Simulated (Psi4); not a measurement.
# C4H8 (SMILES C=C(C)C): B3LYP/6-31G(d) (spherical functions)

What is the vertical singlet–triplet gap of C4H8 at B3LYP/6-31G* (spherical functions)? Input form: a Python script.

The calculation is run with Psi4 1.11.

1 further run of the same task is left out (set aside as unsound or not needed).

**Experimental background.**

From NIST CCCBDB, for the gas: dipole moment 0.5 D.

The results are compared with them further down.

## (1) The structure to begin with

The species is C4H8 (12 atoms), meant as a singlet with charge 0. SMILES: `C=C(C)C`. Geometry: relaxed at PBE0-D4/def2-TZVP.

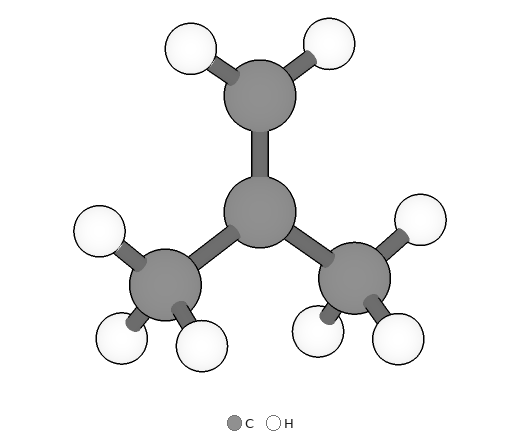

Viewed from a chosen angle; carbon grey, hydrogen white.

## (2) The energy at B3LYP/6-31G(d) (spherical functions)

The input, calc.py:

```python
import psi4

psi4.set_memory('1600 MB')
psi4.set_num_threads(1)
psi4.set_output_file('psi4.out', False)

geom = psi4.geometry("""
0 1
C     -0.574120     1.411480    -0.250890
C     -0.080110     0.196690    -0.034980
C      0.052960    -0.375770     1.340390
C      0.379100    -0.686080    -1.151630
H     -0.665480     1.815140    -1.253360
H     -0.904100     2.041770     0.567700
H     -0.516670    -1.306910     1.430310
H     -0.299190     0.318290     2.104310
H      1.096630    -0.627710     1.556930
H     -0.178340    -1.628870    -1.155760
H      0.254300    -0.208180    -2.123920
H      1.435040    -0.949860    -1.029100
symmetry c1
""")

psi4.set_options({
    'basis': '6-31G*',
    'puream': True,
    'e_convergence': 1e-09,
    'd_convergence': 1e-08,
    'scf_type': 'pk',
    'dft_radial_points': 99,
    'dft_spherical_points': 590,
})

energy_value, wavefunction = psi4.energy('B3LYP', molecule=geom, return_wfn=True)
print(f'total energy {energy_value:.8f} hartree = {energy_value * 27.211386:.5f} eV')
for k, v in sorted(psi4.core.scalar_variables().items()):
    print(f'{k:45s} {v:18.10f}')
```

The run is started by

```bash
$ python calc.py
```

psi4.out:

```text
[...]
  Running in c1 symmetry.
[...]
  Nuclear repulsion =  120.176034512544092
[...]
  Multiplicity = 1
[...]
  Nalpha       = 16
  Nbeta        = 16
[...]
    Number of basis functions: 72
[...]
   @RKS iter   1:  -156.85614047159220   -3.00281e-01   1.12254e-02 DIIS/ADIIS
[...]
   @RKS iter  10:  -157.22382012029985   -8.24230e-12   6.50211e-09 DIIS
[...]
    Orbital Energies [Eh]
    ---------------------
    Doubly Occupied:
       1A    -10.183203     2A    -10.167906     3A    -10.167871
       4A    -10.156718     5A     -0.804050     6A     -0.690746
       7A     -0.675802     8A     -0.519908     9A     -0.449942
      10A     -0.441313    11A     -0.430049    12A     -0.383819
      13A     -0.368185    14A     -0.361159    15A     -0.335558
      16A     -0.239698
[...]
  @RKS Final Energy:  -157.22382012029985
   => Energetics <=
    Nuclear Repulsion Energy =            120.1760345125440921
    One-Electron Energy =                -447.6613346711455961
    Two-Electron Energy =                 190.2665516294507597
    DFT Exchange-Correlation Energy =     -20.0050715911491075
    Empirical Dispersion Energy =           0.0000000000000000
    VV10 Nonlocal Energy =                  0.0000000000000000
    Total Energy =                       -157.2238201202998482
[...]
 Multipole Moments:
 ------------------------------------------------------------------------------------
     Multipole            Electronic (a.u.)      Nuclear  (a.u.)        Total (a.u.)
 ------------------------------------------------------------------------------------
 L = 1.  Multiply by 2.5417464519 to convert [e a0] to [Debye]
 Dipole X            :         -0.4594580            0.5349890            0.0755310
 Dipole Y            :          1.1294838           -1.3155160           -0.1860323
 Dipole Z            :         -0.2007874            0.2338354            0.0330481
 Magnitude           :                                                    0.2034825
[...]
```

The script printed:

```text
total energy -157.22382012 hartree = -4278.27806 eV
CURRENT ENERGY                                   -157.2238201203
CURRENT REFERENCE ENERGY                         -157.2238201203
DD SOLVATION ENERGY                                 0.0000000000
DFT FUNCTIONAL TOTAL ENERGY                      -157.2238201203
DFT TOTAL ENERGY                                 -157.2238201203
DFT VV10 ENERGY                                     0.0000000000
DFT XC ENERGY                                     -20.0050715911
GRID ELECTRONS ALPHA                               15.9999995279
GRID ELECTRONS BETA                                15.9999995279
GRID ELECTRONS TOTAL                               31.9999990558
NUCLEAR REPULSION ENERGY                          120.1760345125
ONE-ELECTRON ENERGY                              -447.6613346711
PCM POLARIZATION ENERGY                             0.0000000000
PE ENERGY                                           0.0000000000
SCF ITERATION ENERGY                             -157.2238201203
SCF ITERATIONS                                     10.0000000000
SCF TOTAL ENERGY                                 -157.2238201203
TWO-ELECTRON ENERGY                               190.2665516295
XC GRID RADIAL POINTS                              99.0000000000
XC GRID SPHERICAL POINTS                          590.0000000000
XC GRID TOTAL POINTS                           655269.0000000000
```

Run time: 20 s. Hardware: 1 thread of Intel Xeon Platinum 8375C at 2.90GHz (Ice Lake), shared host; peak memory 0.93 GiB.

## (3) The triplet at the same level

The input, run.py:

```python
import psi4

psi4.set_memory(1600000000)
psi4.set_num_threads(1)
psi4.core.set_output_file('run.log', False)

m = psi4.geometry("""
0 3
C     -0.574120     1.411480    -0.250890
C     -0.080110     0.196690    -0.034980
C      0.052960    -0.375770     1.340390
C      0.379100    -0.686080    -1.151630
H     -0.665480     1.815140    -1.253360
H     -0.904100     2.041770     0.567700
H     -0.516670    -1.306910     1.430310
H     -0.299190     0.318290     2.104310
H      1.096630    -0.627710     1.556930
H     -0.178340    -1.628870    -1.155760
H      0.254300    -0.208180    -2.123920
H      1.435040    -0.949860    -1.029100
symmetry c1
""")

options = {'basis': '6-31G*', 'reference': 'uks', 'puream': True, 'e_convergence': 1e-09, 'd_convergence': 1e-08, 'scf_type': 'pk', 'dft_radial_points': 99, 'dft_spherical_points': 590, 'maxiter': 100}
psi4.set_options(options)

E, wfn = psi4.energy('b3lyp', return_wfn=True)
psi4.oeprop(wfn, 'LOWDIN_CHARGES', 'MAYER_INDICES', 'WIBERG_LOWDIN_INDICES')
print('E =', round(E, 9))
for k, v in sorted(psi4.core.scalar_variables().items()):
    print(f'{k:45s} {v:18.10f}')
```

The run is started by

```bash
$ python run.py
```

run.log:

```text
[...]
  Running in c1 symmetry.
[...]
  Nuclear repulsion =  120.176034512544092
[...]
  Multiplicity = 3
[...]
  Nalpha       = 17
  Nbeta        = 15
[...]
    Number of basis functions: 72
[...]
   @UKS iter   1:  -156.69045648700552   -1.34597e-01   1.11163e-02 DIIS/ADIIS
[...]
   @UKS iter  12:  -157.05861173606519   -3.78009e-12   4.92039e-09 DIIS
[...]
   @S^2 Observed:                2.006696276E+00
[...]
    Orbital Energies [Eh]
    ---------------------
    Alpha Occupied:
       1A    -10.168452     2A    -10.166852     3A    -10.165491
       4A    -10.165444     5A     -0.822267     6A     -0.693191
       7A     -0.689087     8A     -0.531264     9A     -0.458989
      10A     -0.442917    11A     -0.440255    12A     -0.383728
      13A     -0.370251    14A     -0.367815    15A     -0.334769
      16A     -0.298975    17A     -0.076534
    Alpha Virtual:
      18A      0.095729    19A      0.138165    20A      0.147556
      21A      0.158358    22A      0.171370    23A      0.173717
      24A      0.187292    25A      0.220621    26A      0.226871
[...]
  @UKS Final Energy:  -157.05861173606519
   => Energetics <=
    Nuclear Repulsion Energy =            120.1760345125440921
    One-Electron Energy =                -447.4559684075956625
    Two-Electron Energy =                 190.2705525999684824
    DFT Exchange-Correlation Energy =     -20.0492304409821109
    Empirical Dispersion Energy =           0.0000000000000000
    VV10 Nonlocal Energy =                  0.0000000000000000
    Total Energy =                       -157.0586117360651883
[...]
 Multipole Moments:
 ------------------------------------------------------------------------------------
     Multipole            Electronic (a.u.)      Nuclear  (a.u.)        Total (a.u.)
 ------------------------------------------------------------------------------------
 L = 1.  Multiply by 2.5417464519 to convert [e a0] to [Debye]
 Dipole X            :         -0.5054842            0.5349890            0.0295048
 Dipole Y            :          1.2425536           -1.3155160           -0.0729624
 Dipole Z            :         -0.2208882            0.2338354            0.0129473
 Magnitude           :                                                    0.0797601
[...]
```

The script printed:

```text
E = -157.058611736
CURRENT ENERGY                                   -157.0586117361
CURRENT REFERENCE ENERGY                         -157.0586117361
DD SOLVATION ENERGY                                 0.0000000000
DFT FUNCTIONAL TOTAL ENERGY                      -157.0586117361
DFT TOTAL ENERGY                                 -157.0586117361
DFT VV10 ENERGY                                     0.0000000000
DFT XC ENERGY                                     -20.0492304410
GRID ELECTRONS ALPHA                               16.9999999681
GRID ELECTRONS BETA                                14.9999998837
GRID ELECTRONS TOTAL                               31.9999998518
NUCLEAR REPULSION ENERGY                          120.1760345125
ONE-ELECTRON ENERGY                              -447.4559684076
PCM POLARIZATION ENERGY                             0.0000000000
PE ENERGY                                           0.0000000000
SCF ITERATION ENERGY                             -157.0586117361
SCF ITERATIONS                                     12.0000000000
SCF TOTAL ENERGY                                 -157.0586117361
TWO-ELECTRON ENERGY                               190.2705526000
XC GRID RADIAL POINTS                              99.0000000000
XC GRID SPHERICAL POINTS                          590.0000000000
XC GRID TOTAL POINTS                           655269.0000000000
```

It took 35 s on 1 thread of Intel Xeon Platinum 8375C at 2.90GHz (Ice Lake), shared host; peak memory 0.93 GiB.

## (4) Outcome

Level: B3LYP/6-31G* (spherical functions).

| quantity | value |
| --- | --- |
| singlet: total energy | -157.22382 Eh |
| singlet: dipole moment | 0.52 D |
| singlet: HOMO energy | -6.52 eV |
| singlet: LUMO energy | 0.90 eV |
| singlet: HOMO–LUMO gap | 7.43 eV |
| triplet: total energy | -157.05861 Eh |
| triplet: dipole moment | 0.20 D |
| triplet: HOMO energy (highest over α and β) | -2.08 eV |
| triplet: ⟨S²⟩ | 2.007 |
| vertical energy of the triplet above the singlet | 4.496 eV |

At this shape the triplet lies 4.50 eV (434 kJ/mol) above the singlet. At B3LYP/6-31G*: Experiment gives 0.50 D for the dipole moment (NIST CCCBDB), so the computed value is 0.02 D (3 %) too high.
